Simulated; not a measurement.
**Si₂B₂H₈: single points with varied inputs**

Aim: run Si₂B₂H₈ under a spread of inputs, and see what each costs and gives.

Method: the settings change from run to run; program: unnamed code, Gaussian basis.

1 further run of the same task is left out (it didn't finish).

**1. The relaxed structure**

The geometry comes from an earlier relaxation with PBE0-D4 in a triple-zeta def2 set; it is a stationary point, not always the lowest conformer.

SMILES `B[SiH](B)[SiH3]`, 12 atoms, charge 0, spin multiplicity 1.

Atoms are counted from 1 here; the program's logs count them from 0.

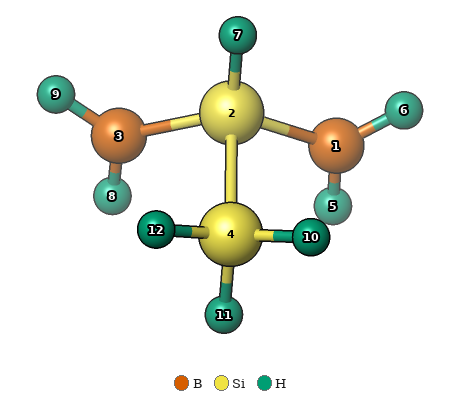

The structure; boron orange, silicon yellow, hydrogen teal; atoms are numbered from 1 in the order of the file.

**2. B2PLYP/def2-TZVPP**

Options: high accuracy.

File in.yaml:

```yaml
crystal:
  periodic: [false, false, false]
  atoms:
    - {symbol: B, position_ang: [-1.083686, 1.678804, -0.261340]}
    - {symbol: Si, position_ang: [0.313748, 0.587020, 0.620085]}
    - {symbol: B, position_ang: [-0.287829, -0.882246, 1.803811]}
    - {symbol: Si, position_ang: [0.800913, -0.774989, -1.261794]}
    - {symbol: H, position_ang: [-2.128140, 1.164865, -0.534881]}
    - {symbol: H, position_ang: [-0.899773, 2.812291, -0.591919]}
    - {symbol: H, position_ang: [1.581238, 1.278131, 0.988394]}
    - {symbol: H, position_ang: [-1.321298, -1.431643, 1.559013]}
    - {symbol: H, position_ang: [0.373191, -1.285987, 2.713704]}
    - {symbol: H, position_ang: [1.280643, 0.064399, -2.392263]}
    - {symbol: H, position_ang: [-0.418143, -1.509515, -1.686540]}
    - {symbol: H, position_ang: [1.866034, -1.756229, -0.922268]}
basis:
  gaussian: {orbitals: def2-TZVPP}
hamiltonian: {xc: {name: B2PLYP}}
accuracy: high
output: {forces: true}
```

On the command line:

```sh
> dft run in.yaml --threads 2 --pin off --events-out ev --progress --plain --max-ram 4352MiB
```

Output (excerpt; [...] marks lines left out):

```text
Functional definition: B2PLYP
  name "B2PLYP"
  cite "Grimme, J. Chem. Phys. 124, 034108 (2006) doi:10.1063/1.2148954"
  cite "Becke, Phys. Rev. A 38, 3098 (1988) doi:10.1103/PhysRevA.38.3098"
  cite "Lee, Yang & Parr, Phys. Rev. B 37, 785 (1988) doi:10.1103/PhysRevB.37.785"
[...]
4493 factors; integrals over basis functions are off by at most 2.6e-8 eV
[...]
mean field -17224.40026464 eV, -632.9850346078 hartree, gradient 3.2e-8 eV, S^2 0.000000; 0 other end points of the search recorded, 0 dependent functions left out
12 core orbitals not correlated: weight in the atoms' cores, before any rotation towards them, 1.000 or more for the frozen orbitals, at most 0.000 for the correlated occupied ones
reference -17224.40029852 eV, -632.9850358527 hartree; 11, 11 occupied and 235, 235 virtual orbitals, 4493 factors
second order -15.41836738 eV of doubles, -0.00000000 eV of singles
[...]
Total energy: -17228.56325771 eV, -633.1380217812 hartree
Atom 0 at    -1.083686     1.678804    -0.261340 Å, force    -0.149265     0.149979    -0.051331 eV/Å
Atom 1 at     0.313748     0.587020     0.620085 Å, force     0.137303     0.065956     0.028022 eV/Å
Atom 2 at    -0.287829    -0.882246     1.803811 Å, force    -0.065311    -0.122993     0.168433 eV/Å
Atom 3 at     0.800913    -0.774989    -1.261794 Å, force     0.093457    -0.126994    -0.193867 eV/Å
Atom 4 at    -2.128140     1.164865    -0.534881 Å, force     0.133313     0.078343     0.027102 eV/Å
Atom 5 at    -0.899773     2.812291    -0.591919 Å, force    -0.035956    -0.148402     0.028890 eV/Å
Atom 6 at     1.581238     1.278131     0.988394 Å, force    -0.131186    -0.057382    -0.020889 eV/Å
Atom 7 at    -1.321298    -1.431643     1.559013 Å, force     0.138701     0.061290     0.040967 eV/Å
Atom 8 at     0.373191    -1.285987     2.713704 Å, force    -0.092556     0.035276    -0.119214 eV/Å
Atom 9 at     1.280643     0.064399    -2.392263 Å, force    -0.047314    -0.095278     0.102682 eV/Å
Atom 10 at    -0.418143    -1.509515    -1.686540 Å, force     0.125930     0.069999     0.036474 eV/Å
Atom 11 at     1.866034    -1.756229    -0.922268 Å, force    -0.107117     0.090206    -0.047271 eV/Å
Dipole moment:    -0.005438     0.027249     0.036496 e Å
```

Run time: 69 s. Hardware: 2 threads of Intel Xeon Platinum 8488C, shared host; peak memory 1.9 GiB.

Largest force 0.250 eV/Å, dipole 0.22 D.

**3. BLYP/cc-pVTZ**

Options: D3(BJ) dispersion.

in.yaml: that of step 2 with these lines changed.

```diff
@@ -16,5 +16,3 @@
 basis:
-  gaussian: {orbitals: def2-TZVPP}
-hamiltonian: {xc: {name: B2PLYP}}
-accuracy: high
-output: {forces: true}
+  gaussian: {orbitals: cc-pVTZ}
+hamiltonian: {xc: {name: BLYP}, dispersion: d3bj}
```

Same command.

Output:

```text
Functional definition: BLYP
  name "BLYP"
  cite "Becke, Phys. Rev. A 38, 3098 (1988) doi:10.1103/PhysRevA.38.3098"
  cite "Lee, Yang & Parr, Phys. Rev. B 37, 785 (1988) doi:10.1103/PhysRevB.37.785"
  parameter beta = 0.0042
  parameter a = 0.04918
  parameter b = 0.132
  parameter c = 0.2533
  parameter d = 0.349
  exchange = b88_x(beta = beta)
  correlation = lyp_c(a = a, b = b, c = c, d = d)
1454 factors; their error is unknown
mean field evaluation 1: about -17231.3167 eV, gradient 3.4e1 eV
mean field evaluation 2: about -17231.4117 eV, gradient 3.3e1 eV
mean field evaluation 4: about -17235.6099 eV, gradient 3.0e0 eV
mean field evaluation 8: about -17235.6467 eV, gradient 3.1e-2 eV
mean field evaluation 16: about -17235.5834 eV, gradient 1.1e-4 eV
mean field -17235.58340373 eV, -633.3960073891 hartree, gradient 1.8e-5 eV, S^2 0.000000; 0 other end points of the search recorded, 0 dependent functions left out
reference -17235.58383050 eV, -633.3960230726 hartree; 23, 23 occupied and 217, 217 virtual orbitals, 1454 factors
Total energy: -17236.18251756 eV, -633.4180244161 hartree
```

Wall time 2.2 s (2 threads of Intel Xeon Platinum 8488C, shared host).

**4. MP2/6-31G***

This run has a grid of angular degree 23, finite nuclei, correlated electrons set to outside_noble_gas.

in.yaml: that of step 3 with these lines changed.

```diff
@@ -16,3 +16,5 @@
 basis:
-  gaussian: {orbitals: cc-pVTZ}
-hamiltonian: {xc: {name: BLYP}, dispersion: d3bj}
+  gaussian: {orbitals: "6-31G*", final_grid: {core_spheres: 8, valence_spheres: 7, degree: 23}, nuclear_model: gaussian}
+hamiltonian: {xc: {name: HF}}
+correlation: {method: mp2, electrons: outside_noble_gas}
+output: {forces: true}
```

The command is unchanged.

Output (excerpt; [...] marks lines left out):

```text
Functional definition: HF
  name "HF"
  cite "Fock, Z. Phys. 61, 126 (1930) doi:10.1007/BF01340294"
  parent pbe
[...]
866 factors; integrals over basis functions are off by at most 6.1e-4 eV
[...]
mean field -17191.60843307 eV, -631.7799570248 hartree, gradient 4.2e-6 eV, S^2 0.000000; 0 other end points of the search recorded, 0 dependent functions left out
12 core orbitals not correlated: weight in the atoms' cores, before any rotation towards them, 1.000 or more for the frozen orbitals, at most 0.000 for the correlated occupied ones
reference -17191.60843307 eV, -631.7799570248 hartree; 11, 11 occupied and 61, 61 virtual orbitals, 866 factors
second order -8.31953759 eV of doubles, -0.00000000 eV of singles
[...]
Total energy: -17199.92797066 eV, -632.0856943919 hartree
Atom 0 at    -1.083686     1.678804    -0.261340 Å, force    -0.167555     0.167923     0.001449 eV/Å
[...]
Atom 2 at    -0.287829    -0.882246     1.803811 Å, force    -0.090398    -0.083694     0.203812 eV/Å
Atom 3 at     0.800913    -0.774989    -1.261794 Å, force     0.100399     0.018362    -0.016245 eV/Å
Atom 4 at    -2.128140     1.164865    -0.534881 Å, force     0.028003     0.036864    -0.010190 eV/Å
Atom 5 at    -0.899773     2.812291    -0.591919 Å, force    -0.024618    -0.038878    -0.019735 eV/Å
Atom 6 at     1.581238     1.278131     0.988394 Å, force    -0.028723     0.019713     0.035343 eV/Å
Atom 7 at    -1.321298    -1.431643     1.559013 Å, force     0.040869    -0.004611     0.023457 eV/Å
Atom 8 at     0.373191    -1.285987     2.713704 Å, force    -0.029646    -0.021352    -0.033663 eV/Å
Atom 9 at     1.280643     0.064399    -2.392263 Å, force    -0.010140    -0.022644    -0.008740 eV/Å
Atom 10 at    -0.418143    -1.509515    -1.686540 Å, force    -0.004452     0.001092     0.003092 eV/Å
Atom 11 at     1.866034    -1.756229    -0.922268 Å, force    -0.014643    -0.008825    -0.020389 eV/Å
Dipole moment:    -0.029554     0.019115     0.035650 e Å
```

Run time: 1.4 s. Hardware: 2 threads of Intel Xeon Platinum 8488C, shared host.

Largest force 0.264 eV/Å, dipole 0.24 D.

**5. wB97X-V/x2c-TZVPPall**

This run has a point charge of 2.00 e beside it, high accuracy.

in.yaml: that of step 4 with these lines changed.

```diff
@@ -16,5 +16,4 @@
 basis:
-  gaussian: {orbitals: "6-31G*", final_grid: {core_spheres: 8, valence_spheres: 7, degree: 23}, nuclear_model: gaussian}
-hamiltonian: {xc: {name: HF}}
-correlation: {method: mp2, electrons: outside_noble_gas}
-output: {forces: true}
+  gaussian: {orbitals: x2c-TZVPPall, point_charges: [{charge: 2.00, position_ang: [6.109, 0.950, -0.199]}]}
+hamiltonian: {xc: {name: wB97X-V}}
+accuracy: high
```

The command is unchanged.

Output (excerpt; [...] marks lines left out):

```text
Functional definition: wB97X-V
  name "wB97X-V"
  cite "Mardirossian & Head-Gordon, Phys. Chem. Chem. Phys. 16, 9904 (2014) doi:10.1039/C3CP54374A"
  cite "Becke, J. Chem. Phys. 107, 8554 (1997) doi:10.1063/1.475007"
  cite "Vydrov & Van Voorhis, J. Chem. Phys. 133, 244103 (2010) doi:10.1063/1.3521275"
[...]
      + integral(e_c_pw_opposite_spin*poly(b97_u_opposite, cos0, cos1)) + vv10(b, c)
4490 factors; integrals over basis functions are off by at most 2.0e-8 eV
631 factors; integrals over basis functions are off by at most 2.4e-9 eV
[...]
mean field -17267.99102174 eV, -634.5869653843 hartree, gradient 4.4e-8 eV, S^2 0.000000; 0 other end points of the search recorded, 0 dependent functions left out
reference -17267.99102149 eV, -634.5869653749 hartree; 23, 23 occupied and 235, 235 virtual orbitals, 4490 factors
Total energy: -17267.99102149 eV, -634.5869653749 hartree
Relativity: scalar
```

It took 57 s on 2 threads of Intel Xeon Platinum 8488C, shared host; peak memory 2.4 GiB.

**6. PBE0-DH/ANO-RCC-VTZP**

Set apart from the defaults: atoms shaken by 0.08 Å, density fitting with def2-universal-jkfit.

File in.yaml:

```yaml
crystal:
  periodic: [false, false, false]
  atoms:
    - {symbol: B, position_ang: [-0.972734, 1.713232, -0.395279]}
    - {symbol: Si, position_ang: [0.240427, 0.644688, 0.556471]}
    - {symbol: B, position_ang: [-0.351944, -0.975351, 1.766013]}
    - {symbol: Si, position_ang: [0.589607, -0.827559, -1.331960]}
    - {symbol: H, position_ang: [-2.015229, 1.177205, -0.423043]}
    - {symbol: H, position_ang: [-0.921588, 2.936447, -0.474843]}
    - {symbol: H, position_ang: [1.489716, 1.396777, 0.964830]}
    - {symbol: H, position_ang: [-1.366934, -1.442030, 1.546650]}
    - {symbol: H, position_ang: [0.531350, -1.264200, 2.666418]}
    - {symbol: H, position_ang: [1.222718, 0.033763, -2.406259]}
    - {symbol: H, position_ang: [-0.450198, -1.455843, -1.716141]}
    - {symbol: H, position_ang: [1.898036, -1.841727, -0.985480]}
basis:
  gaussian: {orbitals: ANO-RCC-VTZP, fitting: {mean_field: def2-universal-jkfit}}
hamiltonian: {xc: {name: PBE0-DH}}
output: {forces: true}
```

Launched as before.

Output (excerpt; [...] marks lines left out):

```text
Functional definition: PBE0-DH
  name "PBE0-DH"
  cite "Brémond & Adamo, J. Chem. Phys. 135, 024106 (2011) doi:10.1063/1.3604569"
  cite "Perdew, Burke & Ernzerhof, Phys. Rev. Lett. 77, 3865 (1996) doi:10.1103/PhysRevLett.77.3865"
[...]
550 factors; integrals over basis functions are off by at most 9.3e-1 eV
[...]
mean field -17257.18917132 eV, -634.1900047032 hartree, gradient 4.8e-6 eV, S^2 0.000000; 0 other end points of the search recorded, 0 dependent functions left out
12 core orbitals not correlated: weight in the atoms' cores, before any rotation towards them, 1.000 or more for the frozen orbitals, at most 0.000 for the correlated occupied ones
reference -17257.18920359 eV, -634.1900058890 hartree; 11, 11 occupied and 217, 217 virtual orbitals, 550 factors
second order -15.96531250 eV of doubles, -0.00000000 eV of singles
[...]
Atom 2 at    -0.351944    -0.975351     1.766013 Å, force     2.955256     1.989587     0.682851 eV/Å
Atom 3 at     0.589607    -0.827559    -1.331960 Å, force     7.726306     2.403579     2.198771 eV/Å
Atom 4 at    -2.015229     1.177205    -0.423043 Å, force    -0.620414    -0.116616    -0.839691 eV/Å
Atom 5 at    -0.921588     2.936447    -0.474843 Å, force     0.144249    -0.904214    -0.583651 eV/Å
Atom 6 at     1.489716     1.396777     0.964830 Å, force    -0.161430    -0.614658    -0.158553 eV/Å
Atom 7 at    -1.366934    -1.442030     1.546650 Å, force    -1.075379    -0.907721    -0.047062 eV/Å
Atom 8 at     0.531350    -1.264200     2.666418 Å, force    -1.590819     0.085699    -1.367645 eV/Å
Atom 9 at     1.222718     0.033763    -2.406259 Å, force    -0.501804    -0.338411     0.187921 eV/Å
Atom 10 at    -0.450198    -1.455843    -1.716141 Å, force    -4.882567    -2.976143    -1.789340 eV/Å
Atom 11 at     1.898036    -1.841727    -0.985480 Å, force    -2.057307     1.207784    -0.399759 eV/Å
Dipole moment:    -0.128058    -0.103202     0.004381 e Å
```

It took 16 s on 2 threads of Intel Xeon Platinum 8488C, shared host; peak memory 0.75 GiB.

Largest force 8.385 eV/Å, dipole 0.79 D.

(Continued in part 2 of 2.)
